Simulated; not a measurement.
# Charge state 0 of In_Si in SiC (P6_3mc)

One charge state (0) of a substitutional impurity in SiC (P6_3mc), run in a cell of 108 host atoms with 1 Si taken out and 1 In put in.

Main program and level: unnamed code; plane-wave PAW DFT, r2SCAN; relaxation and single points of a defect supercell.

### Step 1. The structure

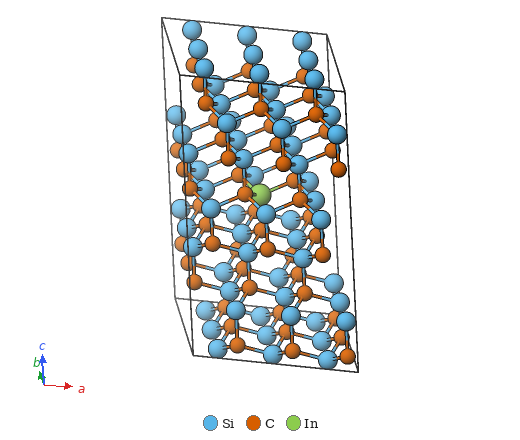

The starting structure, seen slightly off an axis (silicon blue, carbon orange, indium green). Some periodic images of atoms are drawn too.

The cell holds 108 atoms: 53 Si, 54 C and 1 In. Cell: a = 9.236 Å, b = 9.236 Å, c = 15.108 Å, α = 90.0°, β = 90.0°, γ = 120.0°. It derives from SiC (space group P6_3mc). Nearest the centre at fractional (0.667, 0.667, 0.500): In101 at 0.00 Å, C71 at 1.89 Å, C107 at 1.89 Å, C59 at 1.89 Å, C104 at 1.89 Å, Si77 at 3.08 Å, Si53 at 3.08 Å, Si5 at 3.08 Å.

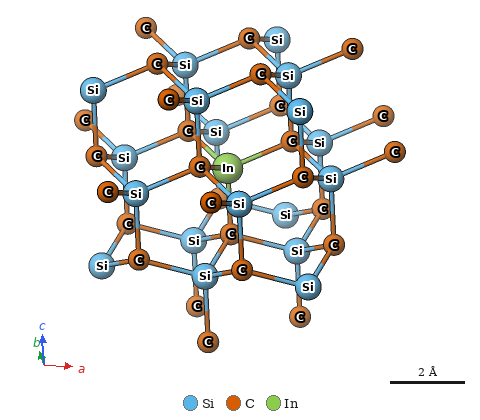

The atoms within 5 Å of the centre.

The host's dielectric constants go in as inputs: (7.09, 7.09, 7.35) for the electrons alone, (10.43, 10.43, 10.95) with the ions, computed on the host (DFPT, PBEsol, on the r2SCAN cell), and a cell off the functional's own equilibrium shifts the ionic part.

The cell's shortest repeat is 9.2 Å.

The run is spin-polarised, with the moment locked to 1 μB.

### Step 2. Relaxing the atoms, r2SCAN

Each atom starts 0.05 Å or so off its site in a random direction: a symmetric start keeps its symmetry, and would miss off-centre moves and Jahn–Teller distortions. Forces are taken at one point at (¼, ¼, ¼). The electron count is odd, so at least one spin is unpaired; this run locks the moment at 1 μB.

Contents of q0_M1.relax/input.yaml:

```yaml
crystal:
  lattice:
    - [3.07866498, 0.0, 0.0]
    - [-1.53933249, 2.66620208, 0.0]
    - [0.0, 0.0, 15.1078644]
  atoms:
    - { symbol: Si, position: [0.33333333, 0.66666667, 0.8329854] }
    - { symbol: Si, position: [0.66666667, 0.33333333, 0.3329854] }
    - { symbol: Si, position: [0.66666667, 0.33333333, 0.66650102] }
    - { symbol: Si, position: [0.33333333, 0.66666667, 0.16650102] }
    - { symbol: Si, position: [0.0, 0.0, 0.49972248] }
    - { symbol: Si, position: [0.0, 0.0, 0.99972248] }
    - { symbol: C, position: [0.0, 0.0, 0.87436694] }
    - { symbol: C, position: [0.0, 0.0, 0.37436694] }
    - { symbol: C, position: [0.33333333, 0.66666667, 0.70799668] }
    - { symbol: C, position: [0.66666667, 0.33333333, 0.20799668] }
    - { symbol: C, position: [0.66666667, 0.33333333, 0.54152848] }
    - { symbol: C, position: [0.33333333, 0.66666667, 0.04152848] }
  supercell: [3, 3, 1]
  defects: [{ substitution: { at: 100, symbol: In } }]
basis:
  ecutwfc: 500
  xc_grid: 2
hamiltonian:
  xc: r2scan
  pseudopotentials: { kind: paw, paw: { folder: soft_1 } }
kpoints:
  mp_grid: { grid: [1, 1, 1], shift: [0.25, 0.25, 0.25] }
magnetization:
  spin_polarized: true
  initial_magnetization: 1
  spin_locking: { lock_magnetization: hard }
scf:
  occupations: { method: fixed }
  max_iter: 100
output:
  forces: true
  charged_corrections:
    epsilon: [7.09, 7.09, 7.35]
    static_epsilon: [10.43, 10.43, 10.95]
relax:
  f_tol: 0.02
  max_steps: 80
  random_displacement: { amplitude: 0.05, seed: 402 }
checkpoint:
  write: "../q0_M1.relax.run"
  compress: false
  write_wavefunctions: true
  write_every: 100000
```

Launch:

```console
> dft run input.yaml --threads 4 --pin off --max-ram 15073MiB --backend cpu --events-out ev --progress --plain --runs-dir out
```

Numbers of over 12 decimals in the logs are rounded to 6 here.

What it wrote:

```text
[... repeated set-up lines and file paths are left out, and long positions are rounded to six places ...]
Warning: This run holds its total moment fixed (magnetization.spin_locking.lock_magnetization: hard) and mixes its density by anderson or broyden (scf.mixing.algorithm, typed or taken by auto). [...]
Engine: dft, aarch64-unknown-linux-gnu
Pseudopotentials: kind: paw
Pseudopotential: Si, paw, valence charge 4, recommended cutoff 500 eV (meta_gga), soft_1/Si.paw
Pseudopotential: C, paw, valence charge 4, recommended cutoff 500 eV (meta_gga), soft_1/C.paw
Pseudopotential: In, paw, valence charge 13, recommended cutoff 500 eV (meta_gga), soft_1/In.paw
Functional definition: r2SCAN
  parameter k0 = 0.174
  parameter k1 = 0.065
  parameter a1 = 4.9479
  exchange = r2scan_x(k0 = k0, k1 = k1, a1 = a1)
  correlation = r2scan_c
Crystal: 108 atoms, lattice volume = 1116.095 Å³
Basis set: ecut = 500 eV, 28399 PW (Γ), exchange–correlation on 144×144×240 points (8 copies of the dense FFT grid, shifted against one another)
Bands: 329, of which v1, the nominal top of the filled ones, is band 221 counted from 1 (220 counted from 0)
Symmetry: 1 space group operations
k-points: 1
Non-local potential: Si, projectors of the file, l = 0: 2, l = 1: 2, l = 2: 1
Non-local potential: C, projectors of the file, l = 0: 2, l = 1: 2, l = 2: 1
Non-local potential: In, projectors of the file, l = 0: 2, l = 1: 2, l = 2: 2, l = 3: 1
PAW form: soft (Blöchl's): semilocal exchange-correlation on the pseudo side does not see the compensation charge
PAW frozen core: Si, regenerated for the run's functional (the file was generated under x = pbe(κ = 0.804, μ = 0.219515), c = pbe(β = 0.066725))
PAW frozen core: C, regenerated for the run's functional (the file was generated under x = pbe(κ = 0.804, μ = 0.219515), c = pbe(β = 0.066725))
PAW frozen core: In, regenerated for the run's functional (the file was generated under x = pbe(κ = 0.804, μ = 0.219515), c = pbe(β = 0.066725))
PAW one-centre angular grid: Si, 302 points (default); XC on 160 Gauss nodes
PAW one-centre angular grid: C, 302 points (default); XC on 219 of its mesh's 2255 points in the sphere
PAW one-centre angular grid: In, 590 points (default); XC on 160 Gauss nodes
Initial density: superposition of atomic densities (chi_scale 0.1, normalization cell, long waves kept (reshape's long-wave potential 0.35 eV rms))
Starting moments: Σ|m| = 1 μB on 108 of 108 sites
Initial wavefunctions: pseudopotential atomic-orbital guess
Functional: x = r2scan, c = r2scan; τ floored in thin density (d = 2e-4 eV/Å³)
SCF iter   1: F=—  HF=-53172.591284 eV  |F-HF|=—  |Δ(HF+E_count)|=         —  Δρ=7.25e-2 (↑7.25e-2 ↓7.18e-2)  dr2=2.95e2  dr2_τ=7.56e0  dr2_m=1.58e-2  M=1.000 μB ∫|m|=1.005 μB  β_m=1.20  ethr=3.10e-3  ⟨swp⟩=5.0  Hψ=2246  notcnv=0  defer=212
preconditioner: auto → Resta (q_TF=auto, 2.337 Å⁻¹)  ε∞=3.8  [insulator: Δε(μ)=0.131 eV  Ē_g=13.918 eV  n_scr=244 (ndim 8)  ℏωp=23.3 eV  f_vac=0.000  ε∞_Penn≈3.8]
spin=Collinear: Resta preconditioning applied to the charge; magnetization (m = ρ↑ − ρ↓) channel mixes plain (no charge-response kernel on spin).
SCF iter   2: F=—  HF=-53114.620821 eV  |F-HF|=—  |Δ(HF+E_count)|=    5.80e1  Δρ=4.20e-2 (↑4.20e-2 ↓4.18e-2)  dr2=9.56e1  dr2_τ=3.96e-1  dr2_m=9.27e-3  M=1.000 μB ∫|m|=1.183 μB  β_m=1.20  ethr=3.10e-3  ⟨swp⟩=3.0  Hψ=1129  notcnv=0  defer=212  κ⁻¹=1.0e0(r=1)
SCF iter   3: F=—  HF=-53096.976480 eV  |F-HF|=—  |Δ(HF+E_count)|=    1.76e1  Δρ=1.64e-2 (↑1.58e-2 ↓1.64e-2)  dr2=8.57e0  dr2_τ=3.93e-2  dr2_m=3.36e-2  M=1.000 μB ∫|m|=1.202 μB  β_m=1.20  ethr=3.10e-3  ⟨swp⟩=3.5  Hψ=916  notcnv=0  defer=212  κ⁻¹=6.2e-2(r=2)
SCF iter   4: F=—  HF=-53097.633753 eV  |F-HF|=—  |Δ(HF+E_count)|=   6.57e-1  Δρ=1.08e-2 (↑1.08e-2 ↓1.08e-2)  dr2=3.14e0  dr2_τ=1.62e-2  dr2_m=1.40e-3  M=1.000 μB ∫|m|=1.137 μB  β_m=1.20  ethr=1.94e-3  ⟨swp⟩=3.0  Hψ=1010  notcnv=0  defer=212  κ⁻¹=6.5e-3(r=3)
SCF iter   5: F=—  HF=-53098.145538 eV  |F-HF|=—  |Δ(HF+E_count)|=   5.12e-1  Δρ=4.46e-3 (↑3.17e-3 ↓4.46e-3)  dr2=9.51e-1  dr2_τ=4.43e-3  dr2_m=2.35e-2  M=1.000 μB ∫|m|=1.241 μB  β_m=1.20  ethr=7.12e-4  ⟨swp⟩=4.0  Hψ=844  notcnv=0  defer=213  κ⁻¹=4.5e-4(r=4)
SCF iter   6: F=—  HF=-53098.124434 eV  |F-HF|=—  |Δ(HF+E_count)|=   2.11e-2  Δρ=3.24e-3 (↑2.97e-3 ↓3.24e-3)  dr2=3.80e-1  dr2_τ=1.68e-3  dr2_m=2.18e-3  M=1.000 μB ∫|m|=1.165 μB  β_m=1.20  ethr=2.16e-4  ⟨swp⟩=2.0  Hψ=680  notcnv=0  defer=213  κ⁻¹=4.4e-4(r=5)
SCF iter   7: F=—  HF=-53098.157970 eV  |F-HF|=—  |Δ(HF+E_count)|=   3.35e-2  Δρ=1.14e-3 (↑7.30e-4 ↓1.14e-3)  dr2=3.38e-2  dr2_τ=5.72e-4  dr2_m=4.09e-3  M=1.000 μB ∫|m|=1.186 μB  β_m=1.20  ethr=8.63e-5  ⟨swp⟩=3.5  Hψ=895  notcnv=0  defer=213  κ⁻¹=8.5e-5(r=6)
SCF iter   8: F=—  HF=-53098.163230 eV  |F-HF|=—  |Δ(HF+E_count)|=   5.26e-3  Δρ=8.97e-4 (↑5.40e-4 ↓8.97e-4)  dr2=2.60e-2  dr2_τ=2.25e-4  dr2_m=1.67e-3  M=1.000 μB ∫|m|=1.173 μB  β_m=1.20  ethr=7.67e-6  ⟨swp⟩=2.5  Hψ=836  notcnv=0  defer=213  κ⁻¹=1.3e-5(r=7)
SCF iter   9: F=—  HF=-53098.164285 eV  |F-HF|=—  |Δ(HF+E_count)|=   1.05e-3  Δρ=3.11e-4 (↑3.05e-4 ↓3.11e-4)  dr2=2.23e-3  dr2_τ=2.43e-5  dr2_m=6.29e-5  M=1.000 μB ∫|m|=1.159 μB  β_m=1.20  ethr=5.89e-6  ⟨swp⟩=3.0  Hψ=897  notcnv=0  defer=213  κ⁻¹=3.9e-6(r=8)
SCF iter  10: F=—  HF=-53098.164442 eV  |F-HF|=—  |Δ(HF+E_count)|=   1.57e-4  Δρ=2.29e-4 (↑1.91e-4 ↓2.29e-4)  dr2=1.32e-3  dr2_τ=1.04e-5  dr2_m=5.79e-5  M=1.000 μB ∫|m|=1.160 μB  β_m=1.20  ethr=5.06e-7  ⟨swp⟩=2.0  Hψ=670  notcnv=0  defer=213  κ⁻¹=4.2e-6(r=8)
SCF iter  11: F=—  HF=-53098.164810 eV  |F-HF|=—  |Δ(HF+E_count)|=   3.67e-4  Δρ=6.52e-5 (↑6.52e-5 ↓6.47e-5)  dr2=1.18e-4  dr2_τ=1.36e-6  dr2_m=7.01e-6  M=1.000 μB ∫|m|=1.162 μB  β_m=1.20  ethr=2.99e-7  ⟨swp⟩=2.0  Hψ=885  notcnv=0  defer=213  κ⁻¹=1.9e-5(r=8)
SCF iter  12: F=—  HF=-53098.164871 eV  |F-HF|=—  |Δ(HF+E_count)|=   6.20e-5  Δρ=2.37e-5 (↑2.06e-5 ↓2.37e-5)  dr2=1.76e-5  dr2_τ=1.82e-7  dr2_m=1.15e-6  M=1.000 μB ∫|m|=1.162 μB  β_m=1.20  ethr=2.68e-8  ⟨swp⟩=2.0  Hψ=893  notcnv=0  defer=213  κ⁻¹=7.3e-6(r=8)
SCF iter  13: F=—  HF=-53098.164874 eV  |F-HF|=—  |Δ(HF+E_count)|=   2.11e-6  Δρ=1.25e-5 (↑1.13e-5 ↓1.25e-5)  dr2=5.09e-6  dr2_τ=2.79e-8  dr2_m=5.65e-8  M=1.000 μB ∫|m|=1.162 μB  β_m=1.20  ethr=2.27e-9  ⟨swp⟩=4.0  Hψ=1775  notcnv=0  κ⁻¹=3.5e-6(r=8)
SCF iter  14: F=-53098.164872 eV  HF=-53098.164873 eV  |F-HF|=1.58e-7  |Δ(HF+E_count)|=   9.96e-7  Δρ=5.90e-6 (↑5.90e-6 ↓5.72e-6)  dr2=9.52e-7  dr2_τ=7.98e-9  dr2_m=2.87e-8  M=1.000 μB ∫|m|=1.162 μB  ethr=1.15e-9  ⟨swp⟩=3.5  Hψ=1540  notcnv=0
SCF 1 converged in 14 iterations: F = -53098.164872 eV  dr2 = 9.52e-7
[...]
SCF iter   1: F=—  HF=-53104.343253 eV  |F-HF|=—  |Δ(HF+E_count)|=         —  Δρ=1.14e-4 (↑1.00e-4 ↓1.14e-4)  dr2=5.59e-4  dr2_τ=1.11e-4  dr2_m=1.19e-5  M=1.000 μB ∫|m|=1.154 μB  β_m=1.20  ethr=1.92e-6  ⟨swp⟩=5.0  Hψ=1242  notcnv=0  defer=213
SCF iter   2: F=—  HF=-53104.343337 eV  |F-HF|=—  |Δ(HF+E_count)|=   8.39e-5  Δρ=7.36e-5 (↑7.19e-5 ↓7.36e-5)  dr2=2.62e-4  dr2_τ=3.37e-7  dr2_m=6.06e-7  M=1.000 μB ∫|m|=1.154 μB  β_m=1.20  ethr=1.27e-7  ⟨swp⟩=2.0  Hψ=1101  notcnv=0  defer=213  κ⁻¹=1.0e0(r=1)
SCF iter   3: F=—  HF=-53104.343270 eV  |F-HF|=—  |Δ(HF+E_count)|=   6.73e-5  Δρ=3.47e-5 (↑3.47e-5 ↓3.40e-5)  dr2=5.09e-5  dr2_τ=2.01e-7  dr2_m=2.00e-7  M=1.000 μB ∫|m|=1.154 μB  β_m=1.20  ethr=5.94e-8  ⟨swp⟩=2.0  Hψ=877  notcnv=0  defer=212  κ⁻¹=2.5e-1(r=2)
SCF iter   4: F=—  HF=-53104.342834 eV  |F-HF|=—  |Δ(HF+E_count)|=   4.36e-4  Δρ=1.70e-5 (↑1.59e-5 ↓1.70e-5)  dr2=1.27e-5  dr2_τ=3.35e-8  dr2_m=7.95e-8  M=1.000 μB ∫|m|=1.154 μB  β_m=1.20  ethr=1.15e-8  ⟨swp⟩=2.0  Hψ=877  notcnv=0  defer=207  κ⁻¹=1.1e-2(r=3)
SCF iter   5: F=—  HF=-53104.342833 eV  |F-HF|=—  |Δ(HF+E_count)|=   8.07e-7  Δρ=6.50e-6 (↑5.96e-6 ↓6.50e-6)  dr2=1.01e-6  dr2_τ=1.38e-8  dr2_m=7.79e-8  M=1.000 μB ∫|m|=1.154 μB  β_m=1.20  ethr=2.88e-9  ⟨swp⟩=2.0  Hψ=884  notcnv=0  defer=207  κ⁻¹=2.3e-3(r=4)
SCF iter   6: F=—  HF=-53104.342834 eV  |F-HF|=—  |Δ(HF+E_count)|=   4.73e-7  Δρ=3.99e-6 (↑3.45e-6 ↓3.99e-6)  dr2=4.43e-7  dr2_τ=2.70e-9  dr2_m=1.04e-8  M=1.000 μB ∫|m|=1.154 μB  β_m=1.20  ethr=2.30e-10  ⟨swp⟩=2.0  Hψ=890  notcnv=0  defer=207  κ⁻¹=5.0e-4(r=5)
SCF iter   7: F=—  HF=-53104.342834 eV  |F-HF|=—  |Δ(HF+E_count)|=   8.45e-8  Δρ=1.93e-6 (↑1.93e-6 ↓1.77e-6)  dr2=9.19e-8  dr2_τ=7.20e-10  dr2_m=2.64e-9  M=1.000 μB ∫|m|=1.154 μB  β_m=1.20  ethr=2.27e-11  ⟨swp⟩=2.5  Hψ=1956  notcnv=0  κ⁻¹=2.2e-4(r=6)
SCF iter   8: F=—  HF=-53104.342834 eV  |F-HF|=—  |Δ(HF+E_count)|=   3.62e-8  Δρ=7.97e-7 (↑6.77e-7 ↓7.97e-7)  dr2=1.79e-8  dr2_τ=1.66e-10  dr2_m=7.01e-10  M=1.000 μB ∫|m|=1.154 μB  β_m=1.20  ethr=2.08e-11  ⟨swp⟩=3.0  Hψ=1532  notcnv=0  κ⁻¹=3.3e-5(r=7)
SCF iter   9: F=-53104.342834 eV  HF=-53104.342834 eV  |F-HF|=7.35e-10  |Δ(HF+E_count)|=   6.18e-9  Δρ=3.03e-7 (↑3.03e-7 ↓3.02e-7)  dr2=3.78e-9  dr2_τ=1.74e-11  dr2_m=3.58e-11  M=1.000 μB ∫|m|=1.154 μB  ethr=4.07e-12  ⟨swp⟩=3.0  Hψ=1396  notcnv=0
SCF 6 converged in 9 iterations: F = -53104.342834 eV  dr2 = 3.78e-9
relax step   6: F+E_penalty+E_count = -53104.34283381 eV  Δ(F+E_penalty+E_count) = -4.482e-4 eV  max|allowed force component| = 8.365e-3 eV/Å  Δτ_max = 0.0042 Å  (9 SCF iters, accepted)
NSCF: frozen V_eff on 1 k-points
the band table was solved once a step of the walk had ended and its energy, with any forces and stress, was formed, with the checks that follow a solve (3446 applications of the Hamiltonian). They found nothing against the state; [...]
iter 1 solved again at ethr=1.00e-12 eV; its pass at ethr=3.10e-3 eV (dr2=3.78e-9 eV) is discarded
SCF iter   1: F=—  HF=-53104.342834 eV  |F-HF|=—  |Δ(HF+E_count)|=         —  Δρ=3.03e-7 (↑3.03e-7 ↓3.02e-7)  dr2=3.78e-9  dr2_τ=1.74e-11  dr2_m=3.53e-11  M=1.000 μB ∫|m|=1.154 μB  β_m=1.20  ethr=1.00e-12  ⟨swp⟩=2.0  Hψ=2226  notcnv=0
SCF iter   2: F=-53104.342834 eV  HF=-53104.342834 eV  |F-HF|=6.91e-10  |Δ(HF+E_count)|=  7.93e-10  Δρ=2.24e-7 (↑2.22e-7 ↓2.24e-7)  dr2=1.90e-9  dr2_τ=8.65e-12  dr2_m=1.28e-12  M=1.000 μB ∫|m|=1.154 μB  ethr=1.00e-12  ⟨swp⟩=2.0  Hψ=1087  notcnv=0
SCF 7 converged in 2 iterations: F = -53104.342834 eV  dr2 = 1.90e-9
NSCF: frozen V_eff on 1 k-points
the band table was solved once a step of the walk had ended and its energy, with any forces and stress, was formed, with the checks that follow a solve (2126 applications of the Hamiltonian). They found nothing against the state; [...]
SCF converged after 2 iterations
Stability not checked: this state was not tested for a lower state beside it, because the mixer in use, unlike msr1, does not test its closes by its own steps (another_mixer; see scf.mixing.algorithm and scf.lower_state_search)
Magnetization: 1.0000 μB (221.0000 up, 220.0000 down)
Absolute magnetization: 1.1593 μB (∫|ρ↑−ρ↓|, with the PAW one-centre terms)
Spin contamination: 0.0045 ħ² per cell (⟨S²⟩ above its minimum at these occupations)
Per-site moments (μB) at R_I (Å): [(-3.950951635821037e-5, 0.776189), (-9.154921636162512e-5, 0.776747), (-0.000269522, 0.777418), [... 105 left out ...]
Free energy (F): -53104.342834 eV
Harris-Foulkes:  -53104.342834 eV  (|F-HF|=6.91e-10)
Internal energy: -53104.342834 eV  (E = F + TS)
E sigma→0 (E₀):  -53104.342834 eV
Fermi energy:    9.398955 (↑ 9.369818, ↓ 9.398955) eV
--- Per-component energies (eV) ---
  E_band       = 1377.922571
  E_kinetic    = 7402.638412
  E_local      = -6476.483892  (includes V_loc(G=0)·N_el)
  E_nonlocal   = 2690.293606
  E_hartree    = 2333.471023
  E_xc         = -5561.877689
  E_vxc        = -6412.471868  (∫ρ·V_xc dr)
  E_paw        = -37193.929680  (= ΣΔE_a)
  E_vpaw       = -793.548089  (= ΣTr[D̂ρ^β])
  E_aug_tail   = 0.000719  (compensation charges beyond the density's cutoff)
  E_vtau       = 300.551724  (kinetic-family band-sum trace: ∫τ·v_τ [+ j·A + Jᵃ·Aᵃ] dr)
  E_ewald      = -16294.032138
  E_core_change = -4.423194  (= ΣΔE_core)
  E_smearing   = -0.000000  (= −TS)
  E_closure    = 0.000000  (closes the sum)
  Σ components = -53104.342834   (vs F -53104.342834, Δ=0.00e0)
--- Forces (eV/Å), atoms counted from 1 ---
  atom   1  Si    -0.00056160    -0.00041466     0.00080539
  atom   2  Si    -0.00114992     0.00125115    -0.00054395
  [... 2 atoms left out ...]
  atom   5  Si     0.00448064     0.00097269     0.00104776
  [... 47 atoms left out ...]
  atom  53  Si     0.00220570    -0.00438742     0.00202695
  [... 5 atoms left out ...]
  atom  59  C      0.00451911     0.00328621     0.00098990
  [... 5 atoms left out ...]
  atom  65  Si     0.00076407    -0.00250757    -0.00139617
  [... 5 atoms left out ...]
  atom  71  C     -0.00052504     0.00195910     0.00100422
  [... 5 atoms left out ...]
  atom  77  Si     0.00650887    -0.00115576    -0.00454283
  [... 11 atoms left out ...]
  atom  89  Si     0.00026554     0.00069336    -0.00018352
  [... 11 atoms left out ...]
  atom 101  In    -0.00835523    -0.00119731     0.00007035
  [... 2 atoms left out ...]
  atom 104  C      0.00015827     0.00085797     0.00071909
  [... 2 atoms left out ...]
  atom 107  C     -0.00121265    -0.00688487    -0.00020127
  [... 1 atom left out ...]
  max |Σ_I F_I| component: 5.32e-2 eV/Å
--- Band table (eV) ---
  k-point 0 ↑: bands = ["-6.3328", "-6.0608", "-5.8826", "-5.8123", [... 321 left out ...] "18.2572", "18.2937", "18.3278", "18.3456"]
  k-point 0 ↓: bands = ["-6.3185", "-6.0430", "-5.8609", "-5.8013", [... 321 left out ...] "18.2681", "18.3005", "18.3376", "18.3576"]
--- Relaxed structure (6 steps of the walk, 6 accepted, 0 SCFs on fresh bases) ---
  F+E_penalty+E_count = -53104.34283381 eV   max|allowed force component| = 8.365e-3 eV/Å
  atoms:
    - { symbol: Si, position: [0.111731, 0.221885, 0.832910] }
    - { symbol: Si, position: [0.221836, 0.111975, 0.332520] }
    [... 2 atoms left out ...]
    - { symbol: Si, position: [0.003456, 0.002346, 0.499943] }
    [... 47 atoms left out ...]
    - { symbol: Si, position: [0.331505, 0.330321, 0.499974] }
    [... 5 atoms left out ...]
    - { symbol: C, position: [0.540887, 0.419171, 0.547357] }
    [... 5 atoms left out ...]
    - { symbol: Si, position: [0.329536, 0.666093, 0.498878] }
    [... 5 atoms left out ...]
    - { symbol: C, position: [0.540438, 0.793285, 0.547755] }
    [... 5 atoms left out ...]
    - { symbol: Si, position: [0.667447, 0.004166, 0.498934] }
    [... 11 atoms left out ...]
    - { symbol: Si, position: [0.665189, 0.331928, 0.499735] }
    [... 11 atoms left out ...]
    - { symbol: In, position: [0.668023, 0.665842, 0.498180] }
    [... 2 atoms left out ...]
    - { symbol: C, position: [0.665486, 0.668368, 0.359112] }
    [... 2 atoms left out ...]
    - { symbol: C, position: [0.914909, 0.793042, 0.547423] }
    [... 1 atom left out ...]
```

It took 9 min on 4 threads of Arm Neoverse V1, shared host; peak memory 5.4 GiB.

[end of part 1 of 2]

[Logs are printed without paths, hosts, clocks, repeated set-up lines and the standing remarks that a program may print on its own settings, such as how far it seeks lower states.]

[Hosts, paths, dates, database ids (printed as entryN), source tags and the programs' standing remarks are cut or masked in the printed files.]

[A defect's name tells the site on which it was built; relaxed atoms can leave that site.]

[For some hosts the program warned that the k-mesh of the response run may be too coarse for force constants and the static dielectric constant; such warnings are not shown here.]
